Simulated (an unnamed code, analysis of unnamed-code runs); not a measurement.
## V_La in La2O3 (P-3m1), charge 0

How does the lattice of La2O3 (P-3m1) respond to V_La at charge 0, and which states lie at the filling edge? The model is a cell of 90 host atoms with 1 La taken out.

Main program and level: unnamed code; plane-wave PAW DFT, PBE; relaxation and single points of a defect supercell.

### Step 1. Starting point

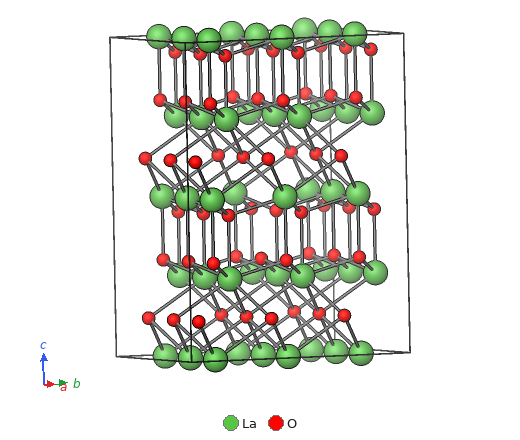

The cell as given, slightly off an axis (lanthanum green, oxygen red). Some periodic images of atoms are drawn too.

The cell holds 89 atoms: 35 La and 54 O. Its edges and angles: a = 11.822 Å, b = 11.822 Å, c = 12.376 Å, α = 90.0°, β = 90.0°, γ = 120.0°. It derives from La2O3 (space group P-3m1). Nearest the centre at fractional (0.556, 0.444, 0.376): O34 at 2.37 Å, O73 at 2.37 Å, O43 at 2.37 Å, O42 at 2.46 Å, O79 at 2.74 Å, O89 at 2.74 Å, O49 at 2.74 Å, O47 at 3.73 Å.

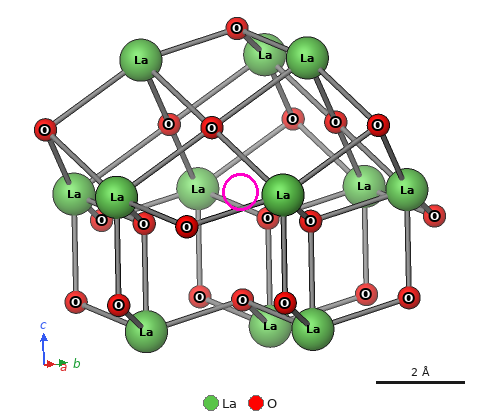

The atoms within 5 Å of the centre. A ring marks the centre wherever it is empty.

Structure file:

```xyz
89
Lattice="11.8217 0.0000 0.0000 -5.9109 10.2379 0.0000 0.0000 0.0000 12.3757" Properties=species:S:1:pos:R:3 pbc="T T T"
La    1.9703    1.1375    4.6572
La    0.0000    2.2751    1.5307
O     1.9703    1.1375    2.1948
O     0.0000    2.2751    3.9931
O     0.0000    0.0000    0.0000
La    1.9703    1.1375   10.8450
La    0.0000    2.2751    7.7186
O     1.9703    1.1375    8.3826
O     0.0000    2.2751   10.1810
O     0.0000    0.0000    6.1879
La    0.0000    4.5502    4.6572
La   -1.9703    5.6877    1.5307
O     0.0000    4.5502    2.1948
O    -1.9703    5.6877    3.9931
O    -1.9703    3.4126    0.0000
La    0.0000    4.5502   10.8450
La   -1.9703    5.6877    7.7186
O     0.0000    4.5502    8.3826
O    -1.9703    5.6877   10.1810
O    -1.9703    3.4126    6.1879
La   -1.9703    7.9628    4.6572
La   -3.9406    9.1004    1.5307
O    -1.9703    7.9628    2.1948
O    -3.9406    9.1004    3.9931
O    -3.9406    6.8253    0.0000
La   -1.9703    7.9628   10.8450
La   -3.9406    9.1004    7.7186
O    -1.9703    7.9628    8.3826
O    -3.9406    9.1004   10.1810
O    -3.9406    6.8253    6.1879
La    5.9109    1.1375    4.6572
La    3.9406    2.2751    1.5307
O     5.9109    1.1375    2.1948
O     3.9406    2.2751    3.9931
O     3.9406    0.0000    0.0000
La    5.9109    1.1375   10.8450
La    3.9406    2.2751    7.7186
O     5.9109    1.1375    8.3826
O     3.9406    2.2751   10.1810
O     3.9406    0.0000    6.1879
La    1.9703    5.6877    1.5307
O     3.9406    4.5502    2.1948
O     1.9703    5.6877    3.9931
O     1.9703    3.4126    0.0000
La    3.9406    4.5502   10.8450
La    1.9703    5.6877    7.7186
O     3.9406    4.5502    8.3826
O     1.9703    5.6877   10.1810
O     1.9703    3.4126    6.1879
La    1.9703    7.9628    4.6572
La    0.0000    9.1004    1.5307
O     1.9703    7.9628    2.1948
O     0.0000    9.1004    3.9931
O     0.0000    6.8253    0.0000
La    1.9703    7.9628   10.8450
La    0.0000    9.1004    7.7186
O     1.9703    7.9628    8.3826
O     0.0000    9.1004   10.1810
O     0.0000    6.8253    6.1879
La    9.8514    1.1375    4.6572
La    7.8811    2.2751    1.5307
O     9.8514    1.1375    2.1948
O     7.8811    2.2751    3.9931
O     7.8811    0.0000    0.0000
La    9.8514    1.1375   10.8450
La    7.8811    2.2751    7.7186
O     9.8514    1.1375    8.3826
O     7.8811    2.2751   10.1810
O     7.8811    0.0000    6.1879
La    7.8811    4.5502    4.6572
La    5.9109    5.6877    1.5307
O     7.8811    4.5502    2.1948
O     5.9109    5.6877    3.9931
O     5.9109    3.4126    0.0000
La    7.8811    4.5502   10.8450
La    5.9109    5.6877    7.7186
O     7.8811    4.5502    8.3826
O     5.9109    5.6877   10.1810
O     5.9109    3.4126    6.1879
La    5.9109    7.9628    4.6572
La    3.9406    9.1004    1.5307
O     5.9109    7.9628    2.1948
O     3.9406    9.1004    3.9931
O     3.9406    6.8253    0.0000
La    5.9109    7.9628   10.8450
La    3.9406    9.1004    7.7186
O     5.9109    7.9628    8.3826
O     3.9406    9.1004   10.1810
O     3.9406    6.8253    6.1879
```

The host's dielectric constants go in as inputs: (4.91, 4.91, 4.84) for the electrons alone, (26.30, 26.30, 27.07) with the ions, from a response run on this crystal (DFPT, PBEsol) at that run's own cell.

The cell's shortest repeat is 11.8 Å.

The total moment is held at 1 μB.

### Step 2. Geometry, PBE

Each atom starts 0.05 Å or so off its site in a random direction: a symmetric start keeps its symmetry, and would miss off-centre moves and Jahn–Teller distortions. Forces are taken at the zone centre alone. The electron count is odd, so at least one spin is unpaired; this run locks the moment at 1 μB.

File q0_M1.relax_smeared/input.yaml:

```yaml
crystal:
  lattice:
    - [3.94057268, -3.0e-08, 0.0]
    - [-1.97028632, 3.41263606, 0.0]
    - [0.0, 0.0, 6.1878595]
  atoms:
    - { symbol: La, position: [0.66666667, 0.33333333, 0.75262921] }
    - { symbol: La, position: [0.33333333, 0.66666667, 0.24737079] }
    - { symbol: O, position: [0.66666667, 0.33333333, 0.35468773] }
    - { symbol: O, position: [0.33333333, 0.66666667, 0.64531227] }
    - { symbol: O, position: [0.0, 0.0, 0.0] }
  supercell: [3, 3, 2]
  defects: [{ vacancy: 40 }]
basis:
  ecutwfc: 420
  xc_grid: 2
hamiltonian:
  xc: pbe
  pseudopotentials: { kind: paw, paw: { folder: soft_1 } }
kpoints:
  mp_grid: { grid: [1, 1, 1] }
magnetization:
  spin_polarized: true
  initial_magnetization: 1
  spin_locking: { lock_magnetization: hard }
scf:
  occupations: { method: fermi_dirac, width: 0.01 }
  max_iter: 80
output:
  forces: true
  charged_corrections: { epsilon: [4.91, 4.91, 4.84], static_epsilon: [26.3, 26.3, 27.07] }
relax:
  f_tol: 0.01
  max_steps: 80
  random_displacement: { amplitude: 0.05, seed: 3941 }
checkpoint:
  write: "../q0_M1.relax_smeared.run"
  compress: false
  write_wavefunctions: true
  write_every: 100000
```

The run is started by

```console
$ dft run input.yaml --threads 4 --pin off --max-ram 11304MiB --backend cpu --events-out ev --progress --plain --runs-dir out
```

Numbers of over 12 decimals in the logs are rounded to 6 here.

The program printed:

```text
[... repeated set-up lines and file paths are left out, and long positions are rounded to six places ...]
Engine: dft, aarch64-unknown-linux-gnu
Pseudopotentials: kind: paw
Pseudopotential: La, paw, valence charge 11, recommended cutoff 420 eV (normal), soft_1/La.paw
Pseudopotential: O, paw, valence charge 6, recommended cutoff 420 eV (normal), soft_1/O.paw
Functional definition: PBE
  parameter kappa = 0.804
  parameter beta = 0.066725
  exchange = pbe_x(kappa = kappa, mu = beta*pi^2/3)
  correlation = pbe_c(beta = beta)
Crystal: 89 atoms, lattice volume = 1497.829 Å³
Basis set: ecut = 420 eV, 29333 PW (Γ), exchange–correlation on 160×160×180 points (8 copies of the dense FFT grid, shifted against one another)
Bands: 444, of which v1, the nominal top of the filled ones, is band 355 counted from 1 (354 counted from 0)
Symmetry: 1 space group operations
k-points: 1
Non-local potential: La, projectors of the file, l = 0: 3, l = 1: 2, l = 2: 2, l = 3: 3
Non-local potential: O, projectors of the file, l = 0: 2, l = 1: 2, l = 2: 1
PAW form: soft (Blöchl's): semilocal exchange-correlation on the pseudo side does not see the compensation charge
PAW one-centre angular grid: La, 590 points (default); XC on 64 Gauss nodes
PAW one-centre angular grid: O, 110 points (default); XC on 64 Gauss nodes
Initial density: superposition of atomic densities (chi_scale 0.1, normalization cell, long waves kept (reshape's long-wave potential 0.40 eV rms))
Starting moments: Σ|m| = 1 μB on 89 of 89 sites
Initial wavefunctions: pseudopotential atomic-orbital guess
Functional: x = pbe(κ = 0.804, μ = 0.219515), c = pbe(β = 0.066725)
SCF iter   1: F=—  HF=-249574.858897 eV  |F-HF|=—  |Δ(HF+E_count)|=         —  Δρ=3.91e-2 (↑3.67e-2 ↓3.91e-2)  dr2=1.16e2  dr2_m=1.47e-1  M=1.000 μB ∫|m|=1.081 μB  β_m=0.30  ethr=3.10e-3  ⟨swp⟩=6.0  Hψ=3628  notcnv=0  defer=2
preconditioner: auto → Resta (q_TF=auto, 2.409 Å⁻¹)  ε∞=5.6  [insulator: Δε(μ)=0.093 eV  Ē_g=11.263 eV  σ=0.010 eV  W_gap=0.98  n_scr=362 (ndim 8)  ℏωp=24.3 eV  f_vac=0.002  D(μ)=2.33/eV (n_scr^D=2)  ε∞_Penn≈5.6]
spin=Collinear: Resta preconditioning applied to the charge; magnetization (m = ρ↑ − ρ↓) channel mixes plain (no charge-response kernel on spin).
SCF iter   2: F=—  HF=-249561.691219 eV  |F-HF|=—  |Δ(HF+E_count)|=    1.32e1  Δρ=1.94e-2 (↑1.70e-2 ↓1.94e-2)  dr2=2.74e1  dr2_m=1.75e-1  M=1.000 μB ∫|m|=1.102 μB  β_m=0.33  ethr=3.10e-3  ⟨swp⟩=5.0  Hψ=1805  notcnv=0  defer=152
SCF iter   3: F=—  HF=-249561.587251 eV  |F-HF|=—  |Δ(HF+E_count)|=   1.04e-1  Δρ=2.25e-2 (↑1.67e-2 ↓2.25e-2)  dr2=3.41e1  dr2_m=2.87e-1  M=1.000 μB ∫|m|=1.147 μB  β_m=0.35  ethr=3.10e-3  ⟨swp⟩=6.0  Hψ=1637  notcnv=0  defer=154
SCF iter   4: F=—  HF=-249561.285183 eV  |F-HF|=—  |Δ(HF+E_count)|=   3.02e-1  Δρ=1.89e-2 (↑1.73e-2 ↓1.89e-2)  dr2=3.07e1  dr2_m=1.20e-1  M=1.000 μB ∫|m|=1.120 μB  β_m=0.36  ethr=3.10e-3  ⟨swp⟩=4.5  Hψ=1443  notcnv=0  defer=159
SCF iter   5: F=—  HF=-249563.080902 eV  |F-HF|=—  |Δ(HF+E_count)|=    1.80e0  Δρ=2.08e-2 (↑1.74e-2 ↓2.08e-2)  dr2=2.90e1  dr2_m=1.06e-1  M=1.000 μB ∫|m|=1.223 μB  β_m=0.28  ethr=3.10e-3  ⟨swp⟩=5.0  Hψ=1573  notcnv=0  defer=159
SCF iter   6: F=—  HF=-249561.359831 eV  |F-HF|=—  |Δ(HF+E_count)|=    1.72e0  Δρ=1.73e-2 (↑1.37e-2 ↓1.73e-2)  dr2=2.09e1  dr2_m=1.94e-1  M=1.000 μB ∫|m|=1.366 μB  β_m=0.23  ethr=3.10e-3  ⟨swp⟩=4.0  Hψ=1415  notcnv=0  defer=162
SCF iter   7: F=—  HF=-249560.662178 eV  |F-HF|=—  |Δ(HF+E_count)|=   6.98e-1  Δρ=1.18e-2 (↑1.03e-2 ↓1.18e-2)  dr2=1.01e1  dr2_m=6.45e-2  M=1.000 μB ∫|m|=1.277 μB  β_m=0.30  ethr=2.95e-3  ⟨swp⟩=2.5  Hψ=743  notcnv=0  defer=162
SCF iter   8: F=—  HF=-249559.983244 eV  |F-HF|=—  |Δ(HF+E_count)|=   6.79e-1  Δρ=7.16e-3 (↑5.16e-3 ↓7.16e-3)  dr2=3.26e0  dr2_m=5.22e-2  M=1.000 μB ∫|m|=1.390 μB  β_m=0.42  ethr=1.43e-3  ⟨swp⟩=3.5  Hψ=1119  notcnv=0  defer=166
SCF iter   9: F=—  HF=-249560.067513 eV  |F-HF|=—  |Δ(HF+E_count)|=   8.43e-2  Δρ=1.02e-2 (↑5.91e-3 ↓1.02e-2)  dr2=4.99e0  dr2_m=2.02e-1  M=1.000 μB ∫|m|=1.627 μB  β_m=0.38  ethr=4.60e-4  ⟨swp⟩=4.5  Hψ=779  notcnv=0  defer=166
SCF iter  10: F=—  HF=-249560.222007 eV  |F-HF|=—  |Δ(HF+E_count)|=   1.54e-1  Δρ=9.83e-3 (↑8.98e-3 ↓9.83e-3)  dr2=5.30e0  dr2_m=2.76e-1  M=1.000 μB ∫|m|=1.954 μB  β_m=0.31  ethr=4.60e-4  ⟨swp⟩=3.5  Hψ=788  notcnv=0  defer=166
SCF iter  11: F=—  HF=-249560.051649 eV  |F-HF|=—  |Δ(HF+E_count)|=   1.70e-1  Δρ=4.64e-3 (↑3.73e-3 ↓4.64e-3)  dr2=6.20e-1  dr2_m=1.28e-1  M=1.000 μB ∫|m|=2.134 μB  β_m=0.44  ethr=4.60e-4  ⟨swp⟩=3.0  Hψ=1089  notcnv=0  defer=166
SCF iter  12: F=—  HF=-249560.202081 eV  |F-HF|=—  |Δ(HF+E_count)|=   1.50e-1  Δρ=6.93e-3 (↑6.93e-3 ↓6.09e-3)  dr2=2.27e0  dr2_m=2.41e-1  M=1.000 μB ∫|m|=2.430 μB  β_m=0.17  ethr=8.74e-5  ⟨swp⟩=4.0  Hψ=1334  notcnv=0  defer=166  recentre
SCF iter  13: F=—  HF=-249560.121034 eV  |F-HF|=—  |Δ(HF+E_count)|=   8.10e-2  Δρ=5.64e-3 (↑4.31e-3 ↓5.64e-3)  dr2=8.89e-1  dr2_m=1.96e-1  M=1.000 μB ∫|m|=2.484 μB  β_m=0.19  ethr=8.74e-5  ⟨swp⟩=4.0  Hψ=1329  notcnv=0  defer=166
SCF iter  14: F=—  HF=-249560.245382 eV  |F-HF|=—  |Δ(HF+E_count)|=   1.24e-1  Δρ=5.66e-3 (↑5.66e-3 ↓5.23e-3)  dr2=1.26e0  dr2_m=2.18e-1  M=1.000 μB ∫|m|=2.790 μB  β_m=0.29  ethr=8.74e-5  ⟨swp⟩=3.5  Hψ=1621  notcnv=0  defer=166
[...]
relax step   3: F+E_penalty+E_count = -249562.21948247 eV  Δ(F+E_penalty+E_count) = -4.576e-1 eV  max|allowed force component| = 4.346e-1 eV/Å  Δτ_max = 0.2000 Å  (24 SCF iters, dr2 threshold 2.54e-5 eV, accepted)
relax step   4: F+E_penalty+E_count = -249562.43641900 eV  Δ(F+E_penalty+E_count) = -2.169e-1 eV  max|allowed force component| = 2.397e-1 eV/Å  Δτ_max = 0.2000 Å  (20 SCF iters, dr2 threshold 5.23e-5 eV, accepted)
relax step   5: F+E_penalty+E_count = -249562.52295243 eV  Δ(F+E_penalty+E_count) = -8.653e-2 eV  max|allowed force component| = 1.474e-1 eV/Å  Δτ_max = 0.2000 Å  (16 SCF iters, dr2 threshold 1.75e-5 eV, accepted)
relax step   6: F+E_penalty+E_count = -249562.58267104 eV  Δ(F+E_penalty+E_count) = -5.972e-2 eV  max|allowed force component| = 1.340e-1 eV/Å  Δτ_max = 0.1930 Å  (14 SCF iters, dr2 threshold 6.61e-6 eV, accepted)
relax step   7: F+E_penalty+E_count = -249562.58677361 eV  Δ(F+E_penalty+E_count) = -4.103e-3 eV  max|allowed force component| = 3.078e-1 eV/Å  Δτ_max = 0.2000 Å  (15 SCF iters, dr2 threshold 6.78e-6 eV, accepted)
relax step   8: F+E_penalty+E_count = -249562.60470654 eV  Δ(F+E_penalty+E_count) = -1.793e-2 eV  max|allowed force component| = 6.897e-2 eV/Å  Δτ_max = 0.1331 Å  (11 SCF iters, dr2 threshold 7.83e-5 eV, accepted)
relax step   9: F+E_penalty+E_count = -249562.60773042 eV  Δ(F+E_penalty+E_count) = -3.024e-3 eV  max|allowed force component| = 1.281e-2 eV/Å  Δτ_max = 0.0257 Å  (15 SCF iters, dr2 threshold 2.97e-7 eV, accepted)
relax step  10: F+E_penalty+E_count = -249562.60775235 eV  Δ(F+E_penalty+E_count) = -2.193e-5 eV  max|allowed force component| = 1.076e-2 eV/Å  Δτ_max = 0.0083 Å  (12 SCF iters, accepted)
[...]
relax step  11: F+E_penalty+E_count = -249562.60791132 eV  Δ(F+E_penalty+E_count) = -1.590e-4 eV  max|allowed force component| = 6.191e-3 eV/Å  Δτ_max = 0.0061 Å  (14 SCF iters, accepted)
NSCF: frozen V_eff on 1 k-points
the band table was solved once a step of the walk had ended and its energy, with any forces and stress, was formed, with the checks that follow a solve (4765 applications of the Hamiltonian). They found nothing against the state; [...]
SCF converged after 14 iterations
Stability checked in part: among states of this total moment the steps that led to this state did not find it unstable. No probe was made; neither looks for a lower state of another moment (fixed_total_moment; see scf.lower_state_search)
Magnetization: 1.0000 μB (355.0000 up, 354.0000 down)
Absolute magnetization: 2.7989 μB (∫|ρ↑−ρ↓|, with the PAW one-centre terms)
Spin contamination: 0.9796 ħ² per cell (⟨S²⟩ above its minimum at these occupations)
Per-site moments (μB) at R_I (Å): [(0.00215066, 0.947937), (-0.00161288, 0.971444), (0.00093462, 0.968245), [... 86 left out ...]
Free energy (F): -249562.607911 eV
Harris-Foulkes:  -249562.607911 eV  (|F-HF|=5.24e-10)
Internal energy: -249562.606528 eV  (E = F + TS)
E sigma→0 (E₀):  -249562.607219 eV
Entropy (-TS):   -0.001384 eV (-0.016 meV/atom)
Fermi energy:    9.021924 (↑ 9.015811, ↓ 9.024603) eV
--- Per-component energies (eV) ---
  E_band       = -565.342844
  E_kinetic    = 15653.416202
  E_local      = -28854.005648  (includes V_loc(G=0)·N_el)
  E_nonlocal   = 5876.707051
  E_hartree    = 10861.887396
  E_xc         = -8924.073202
  E_vxc        = -10081.216878  (∫ρ·V_xc dr)
  E_paw        = -198358.710097  (= ΣΔE_a)
  E_vpaw       = -4884.059549  (= ΣTr[D̂ρ^β])
  E_aug_tail   = 0.040701  (compensation charges beyond the density's cutoff)
  E_ewald      = -45817.868930
  E_smearing   = -0.001384  (= −TS)
  E_closure    = 0.000000  (closes the sum)
  Σ components = -249562.607911   (vs F -249562.607911, Δ=0.00e0)
--- Forces (eV/Å), atoms counted from 1 ---
  atom   1  La     0.00188670     0.00285565    -0.00226926
  atom   2  La    -0.00078181    -0.00027477    -0.00074576
  [... 31 atoms left out ...]
  atom  34  O     -0.00039583    -0.00009436     0.00005393
  [... 2 atoms left out ...]
  atom  37  La    -0.00061428    -0.00079390    -0.00016857
  [... 4 atoms left out ...]
  atom  42  O     -0.00069167    -0.00070872     0.00295764
  atom  43  O     -0.00070470     0.00035475     0.00037414
  [... 3 atoms left out ...]
  atom  47  O      0.00000669     0.00015720    -0.00082120
  [... 1 atom left out ...]
  atom  49  O     -0.00066626    -0.00064473     0.00176234
  [... 23 atoms left out ...]
  atom  73  O      0.00026120     0.00025967     0.00062415
  [... 2 atoms left out ...]
  atom  76  La     0.00149541    -0.00012322     0.00024805
  [... 2 atoms left out ...]
  atom  79  O      0.00087392    -0.00111778     0.00271688
  [... 9 atoms left out ...]
  atom  89  O      0.00034916     0.00104805     0.00244340
  max |Σ_I F_I| component: 3.46e-5 eV/Å
--- Band table (eV) ---
  k-point 0 ↑: bands = ["-20.8235", "-20.7679", "-20.7198", "-20.7180", [... 436 left out ...] "14.2235", "14.2381", "14.2412", "14.2413"]
  k-point 0 ↓: bands = ["-20.8233", "-20.7678", "-20.7196", "-20.7185", [... 436 left out ...] "14.2238", "14.2383", "14.2414", "14.2423"]
--- Relaxed structure (11 steps of the walk, 11 accepted, 0 SCFs on fresh bases) ---
  F+E_penalty+E_count = -249562.60791132 eV   max|allowed force component| = 6.191e-3 eV/Å
  atoms:
    - { symbol: La, position: [0.225967, 0.114880, 0.375562] }
    - { symbol: La, position: [0.108564, 0.221105, 0.121749] }
    [... 31 atoms left out ...]
    - { symbol: O, position: [0.438037, 0.209645, 0.315676] }
    [... 2 atoms left out ...]
    - { symbol: La, position: [0.444854, 0.223474, 0.622252] }
    [... 4 atoms left out ...]
    - { symbol: O, position: [0.555197, 0.444421, 0.096451] }
    - { symbol: O, position: [0.438040, 0.562026, 0.315678] }
    [... 3 atoms left out ...]
    - { symbol: O, position: [0.555404, 0.444531, 0.671755] }
    [... 1 atom left out ...]
    - { symbol: O, position: [0.304316, 0.318997, 0.510473] }
    [... 23 atoms left out ...]
    - { symbol: O, position: [0.790142, 0.561898, 0.315881] }
    [... 2 atoms left out ...]
    - { symbol: La, position: [0.776483, 0.555078, 0.622320] }
    [... 2 atoms left out ...]
    - { symbol: O, position: [0.681178, 0.318999, 0.510588] }
    [... 9 atoms left out ...]
    - { symbol: O, position: [0.681128, 0.695826, 0.510599] }
```

Wall time 14 min (4 threads of Arm Neoverse V1, shared host); peak memory 4 GiB; 55 min of CPU time.

Step by step:

| step | energy less that of the first step (eV) | largest force component (eV/Å) |
| --- | --- | --- |
| 1 | 0.0000 | 1.2121 |
| 2 | -1.5228 | 0.6380 |
| 3 | -1.9804 | 0.4346 |
| 4 | -2.1974 | 0.2397 |
| 5 | -2.2839 | 0.1474 |
| 6 | -2.3436 | 0.1340 |
| 7 | -2.3477 | 0.3078 |
| 8 | -2.3657 | 0.0690 |
| 9 | -2.3687 | 0.0128 |
| 10 | -2.3687 | 0.0108 |
| 11 | -2.3689 | 0.0062 |

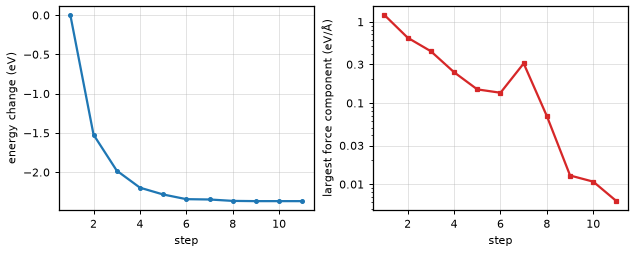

Energy and largest force along the relaxation.

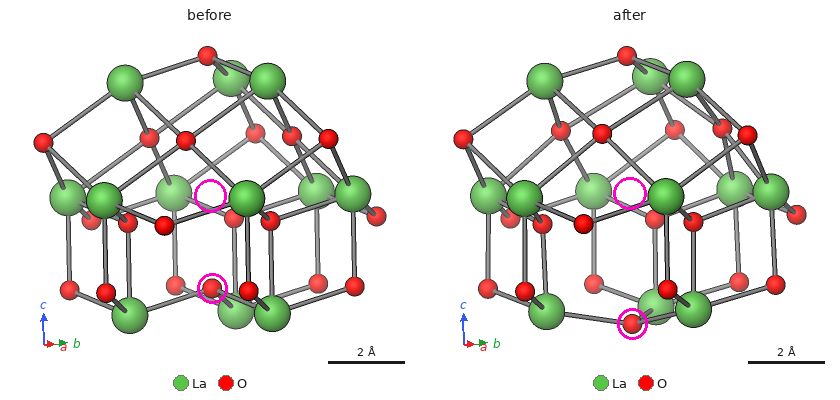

Before and after: the atoms that start within 5 Å of the centre. O42, which moves most, is ringed if it is among them. A ring with no atom in it marks the empty centre.

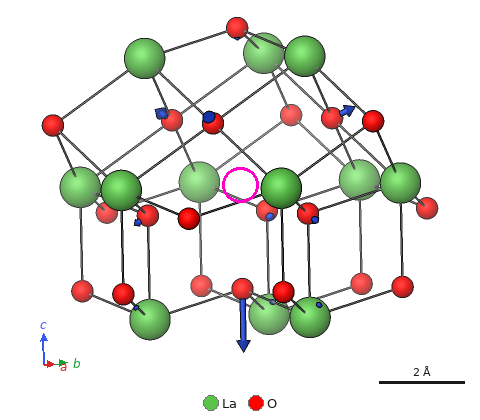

Displacements in the relaxation from the typed sites near the centre, exaggerated, the mean shift taken out; the longest in the cell stands for 1.00 Å. A ring marks the centre wherever it is empty.

The atoms that moved most (Å, from the sites as typed, ahead of the random displacement, the mean shift of all atoms taken out):

| atom | dx | dy | dz | length |
| --- | --- | --- | --- | --- |
| O42 | -0.002 | -0.001 | -0.998 | 0.998 |
| O79 | 0.259 | -0.148 | 0.134 | 0.327 |
| O89 | 0.001 | 0.298 | 0.134 | 0.327 |
| O49 | -0.256 | -0.148 | 0.133 | 0.324 |
| O44 | -0.259 | -0.149 | -0.086 | 0.311 |
| O74 | 0.259 | -0.148 | -0.087 | 0.310 |
| O84 | 0.001 | 0.298 | -0.087 | 0.310 |
| O34 | 0.001 | -0.130 | -0.083 | 0.154 |

The largest force component ends at 0.0062 eV/Å, within the tolerance of 0.01 eV/Å. The energy fell by 2.37 eV, counted from the randomly displaced start.

Neighbours of the ideal centre at the end:

| atom | distance (Å) |
| --- | --- |
| O73 | 2.515 |
| O34 | 2.518 |
| O43 | 2.521 |
| O79 | 3.061 |
| O49 | 3.061 |
| O89 | 3.064 |
| O42 | 3.464 |
| O47 | 3.656 |

(Part 1 of 2 ends here.)

[Logs are printed without paths, hosts, clocks, repeated set-up lines and the standing remarks that a program may print on its own settings, such as how far it seeks lower states.]

[Hosts, paths, dates, database ids (printed as entryN), source tags and the programs' standing remarks are cut or masked in the printed files.]

[A defect's name tells the site on which it was built; relaxed atoms can leave that site.]

[For some hosts the program warned that the k-mesh of the response run may be too coarse for force constants and the static dielectric constant; such warnings are not shown here.]
